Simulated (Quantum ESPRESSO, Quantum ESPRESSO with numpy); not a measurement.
# What limits the mobility in MgTe, part 2 of 2

Aim: how strongly do carriers in MgTe couple to the lattice, and what mobility can be expected?

Quantum ESPRESSO 7.5; DFT PBEsol, scalar-relativistic, plane waves, PseudoDojo norm-conserving pseudopotentials.

So far. Step 3 (Curvature at the band edges): The refined gap is 2.424 eV, within a few meV of the value on the ground-state mesh. Spin–orbit coupling is left out, and with these heavy atoms it can move the edges and change the masses. Step 4 (Deformation potentials): One per cent more volume, by uniform scaling, moves the gap of 2.42 eV by -45 meV.

## Step 9: Models fed with these numbers

The masses and dielectric data now enter closed formulas: Feynman's polaron for polar coupling, and, with the potentials and the stiffness, relaxation times for acoustic, polar and impurity scattering.

This step: DFT PBEsol, scalar-relativistic, plane waves, PseudoDojo norm-conserving pseudopotentials (Quantum ESPRESSO with numpy post-processing).

Numbers from this step:

- electron hydrogenic level: 36.4 meV, effective-mass donor or acceptor, conductivity mass and static constant
- electron bohr radius: 25 Å
- hole hydrogenic level: 83.9 meV, effective-mass donor or acceptor, conductivity mass and static constant
- hole bohr radius: 10.9 Å
- Fröhlich estimate of the gap shift: -47.6 meV, zero-point, weak-coupling estimate
- Wannier exciton binding: 50, 25.4 meV, with eps_inf and with eps_static

Parabolic valleys; elastic rates added, polar scattering with in-scattering (Rode's ladder). Electrons at 300 K, model:

| n = N_ionised (cm^-3) | mobility (cm²/Vs) | \|S\| (uV/K) | conductivity (S/cm) | power factor (uW/cm K²) |
| --- | --- | --- | --- | --- |
| 1.00e15 | 650 | 824 | 0.104 | 0.0707 |
| 1.00e16 | 614 | 630 | 0.983 | 0.39 |
| 1.00e17 | 498 | 447 | 7.97 | 1.6 |
| 1.00e18 | 355 | 275 | 56.8 | 4.31 |
| 1.00e19 | 284 | 119 | 455 | 6.4 |
| 1.00e20 | 231 | 33 | 3700 | 4.02 |

Parabolic valleys; elastic rates added, polar scattering with in-scattering (Rode's ladder). Holes at 300 K, model:

| n = N_ionised (cm^-3) | mobility (cm²/Vs) | \|S\| (uV/K) | conductivity (S/cm) | power factor (uW/cm K²) |
| --- | --- | --- | --- | --- |
| 1.00e15 | 120 | 1037 | 0.0192 | 0.0206 |
| 1.00e16 | 118 | 839 | 0.189 | 0.133 |
| 1.00e17 | 108 | 648 | 1.73 | 0.727 |
| 1.00e18 | 83.6 | 468 | 13.4 | 2.93 |
| 1.00e19 | 60.4 | 290 | 96.7 | 8.11 |
| 1.00e20 | 48.3 | 124 | 774 | 11.8 |

Isotropic Froehlich model, one effective LO mode; binding, v, w, mass and radius near 0 K, while the mobility takes v and w at 300 K. Polarons, by row:

| carrier | Froehlich alpha | alpha hw (meV) | Feynman binding energy (meV) | v | w | model mass v²/w² (band masses) | radius (Å) | Hellwarth mobility at 300 K (cm²/Vs) |
| --- | --- | --- | --- | --- | --- | --- | --- | --- |
| electron | 0.409 | 14.5 | 14.6 | 2.99 | 2.89 | 1.07 | 102 | 502 |
| hole | 0.936 | 33.1 | 33.7 | 3.05 | 2.82 | 1.17 | 29.1 | 86 |

300 K, model. Table of mobility by carriers; values in cm²/Vs:

| carriers (cm^-3) | electron, mobility | hole, mobility |
| --- | --- | --- |
| 1.0e15 | 650 | 120 |
| 1.0e16 | 614 | 118 |
| 1.0e17 | 498 | 108 |
| 1.0e18 | 355 | 83.6 |
| 1.0e19 | 284 | 60.4 |
| 1.0e20 | 231 | 48.3 |

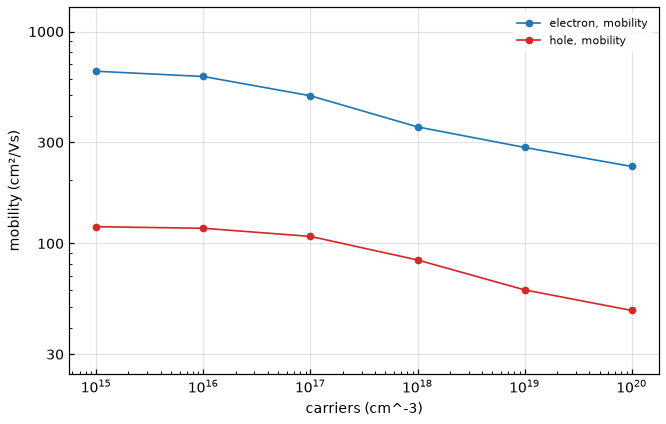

Mobility against carriers.

Models at n = N_ionised = 1e16 cm^-3; no intervalley or optical deformation scattering. Table of electron mobility by temperature; values in cm²/Vs:

| temperature (K) | Hellwarth polaron | acoustic | polar optical | impurity | total |
| --- | --- | --- | --- | --- | --- |
| 100 | 4140 | 1.8e5 | 16100 | 11900 | 4840 |
| 150 | 1410 | 95400 | 3490 | 18300 | 2240 |
| 200 | 843 | 62000 | 1540 | 25300 | 1230 |
| 300 | 502 | 33800 | 671 | 40500 | 614 |
| 400 | 382 | 22000 | 454 | 57200 | 430 |
| 500 | 320 | 15700 | 363 | 75200 | 348 |
| 700 | 254 | 9490 | 283 | 1.1e5 | 270 |

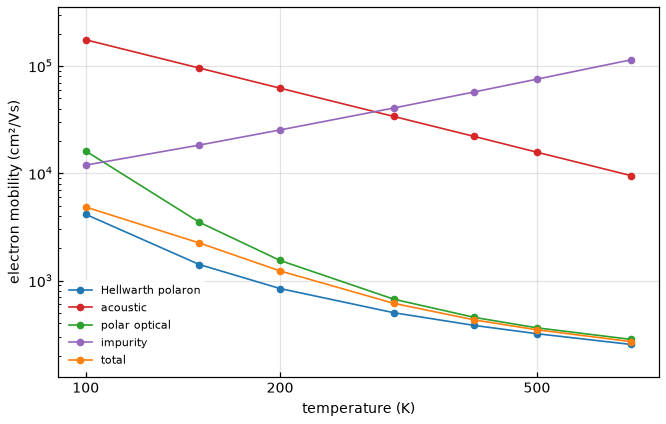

Electron mobility, plotted against temperature.

Models at n = N_ionised = 1e16 cm^-3; no intervalley or optical deformation scattering. The hole mobility by temperature; values in cm²/Vs:

| temperature (K) | Hellwarth polaron | acoustic | polar optical | impurity | total |
| --- | --- | --- | --- | --- | --- |
| 100 | 703 | 11400 | 3070 | 8450 | 1490 |
| 150 | 240 | 6220 | 665 | 13600 | 515 |
| 200 | 143 | 4040 | 293 | 19300 | 254 |
| 300 | 86 | 2200 | 128 | 31900 | 118 |
| 400 | 66 | 1430 | 86.1 | 45900 | 80.1 |
| 500 | 55.7 | 1020 | 68.9 | 61000 | 63.7 |
| 700 | 44.7 | 617 | 53.7 | 94100 | 48.3 |

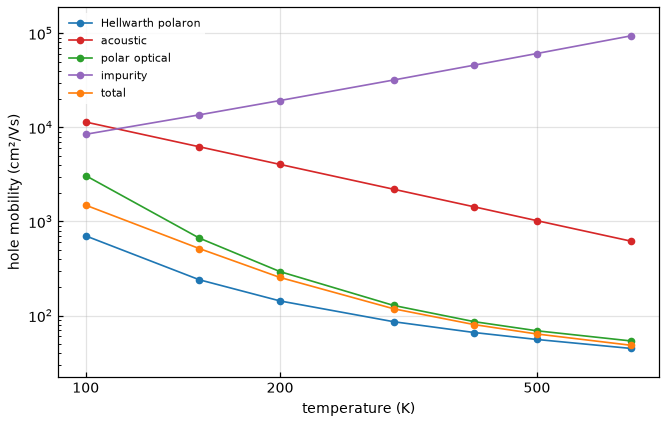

Hole mobility against temperature.

Formulas: α = (e²/4πε₀ħ)(1/ε∞ − 1/ε₀)√(m/2ħω) with the density-of-states mass of one valley; Feynman's variational v and w at temperature (Ōsaka), with Hellwarth's mobility on the conductivity mass; acoustic rate ∝ D² kT g(E)/C; Brooks–Herring impurities; elastic rates added at each energy, and the polar term solved with its in-scattering on Rode's ladder of energies E ± ħω; hydrogenic level 13.6 eV · m/ε₀² on the conductivity mass.

The models took:

| Quantity | Value |
| --- | --- |
| masses from | DFT PBEsol, scalar-relativistic, plane waves, PseudoDojo norm-conserving pseudopotentials  |
| coupling from | DFT PBEsol, scalar-relativistic, plane waves, PseudoDojo norm-conserving pseudopotentials  |
| ε∞ | 5.631  |
| ε static | 7.902  |
| LO energy | 35.41 meV, effective (Hellwarth-Biaggio B) |
| longitudinal modulus | 57.1 GPa |
| potential reference | deepest semicore band  |
| electron DOS mass | 0.168 m_e, one valley and band |
| electron conductivity mass | 0.167 m_e |
| electron valleys or bands | 1  |
| electron deformation potential | 3 eV (0.5 at least) |
| hole DOS mass | 0.875 m_e, one valley and band |
| hole conductivity mass | 0.385 m_e |
| hole valleys or bands | 1  |
| hole deformation potential | 2.24 eV (0.5 at least) |

## Step 10: Results

```
electron polaron                           : α = 0.409, binding 14.6 meV, Hellwarth mobility (polar modes) 502 cm²/Vs at 300 K
hole polaron                               : α = 0.936, binding 33.7 meV, Hellwarth mobility (polar modes) 86 cm²/Vs at 300 K
electron mobility, model, 300 K, 1e17 cm⁻³ : 498 cm²/Vs
hole mobility, model, 300 K, 1e17 cm⁻³     : 108 cm²/Vs
electron hydrogenic level                  : 36.4 meV, effective-mass donor or acceptor, conductivity mass and static constant
electron bohr radius                       : 25 Å
hole hydrogenic level                      : 83.9 meV, effective-mass donor or acceptor, conductivity mass and static constant
hole bohr radius                           : 10.9 Å
Fröhlich estimate of the gap shift         : -47.6 meV, zero-point, weak-coupling estimate
Wannier exciton binding                    : 50, 25.4 meV, with eps_inf and with eps_static
```

What this shows: Both carriers couple weakly to the polar modes (α under 1), and a band picture holds. The continuum model cannot tell whether a carrier traps itself on a few atoms, as holes do in many halides and oxides. Two models stand side by side: the polaron model dresses the carrier and counts polar modes alone, while the relaxation-time model keeps the bare mass and adds acoustic and impurity scattering, so their mobilities need not agree. Hellwarth's formula also reads low where kT is well under the phonon energy, by about 3kT/2ħω. For electrons at 300 K and 1e16 cm⁻³ the polar optical scattering limits the model's mobility. For holes at 300 K and 1e16 cm⁻³ the polar optical scattering limits the model's mobility. The masses differ strongly by direction, which one averaged mobility hides. These are closed-form models on parabolic, isotropic bands, good for trends. They leave out intervalley, optical deformation and piezoelectric scattering, so where polar coupling is weak the mobilities can be several times too high, for holes up to ten times. Semilocal functionals usually give gaps that are too small, and light masses that are too light along with them. Spin–orbit coupling is left out, which can shift and split bands of the heavier elements.

Wall times in the study that this comes from, which may hold more runs than are used here (PBEsol, MgTe, 4 atoms, cutoff 84 Ry), on shared hosts:

| program | run | k-mesh | hardware | runs | wall time |
| --- | --- | --- | --- | --- | --- |
| Quantum ESPRESSO's pw.x | SCF | 9×9×4 | 4 MPI ranks of Arm Neoverse V2 | 1 | 60 s |
| Quantum ESPRESSO's pw.x | bands at fixed density | – | 4 MPI ranks of Arm Neoverse V2 | 1 | 3 min |
| Quantum ESPRESSO's ph.x | phonons by linear response | 9×9×4 | 4 MPI ranks of Arm Neoverse V2 | 1 | 38 min |
| Quantum ESPRESSO's dynmat.x | zone-centre modes, IR and Raman | 9×9×4 | 1 thread of Arm Neoverse V2 | 3 | 0.47 s each |

Each time is that of one step. Some steps read the files of earlier runs, which need not all be listed here.

[Launcher and loader lines and one remark on files are left out of these logs.]

[Logs are printed without paths, hosts, clocks, repeated set-up lines and the standing remarks that a program may print on its own settings, such as how far it seeks lower states.]

[Hosts, paths, dates, database ids (printed as entryN), source tags and the programs' standing remarks are cut or masked in the printed files.]
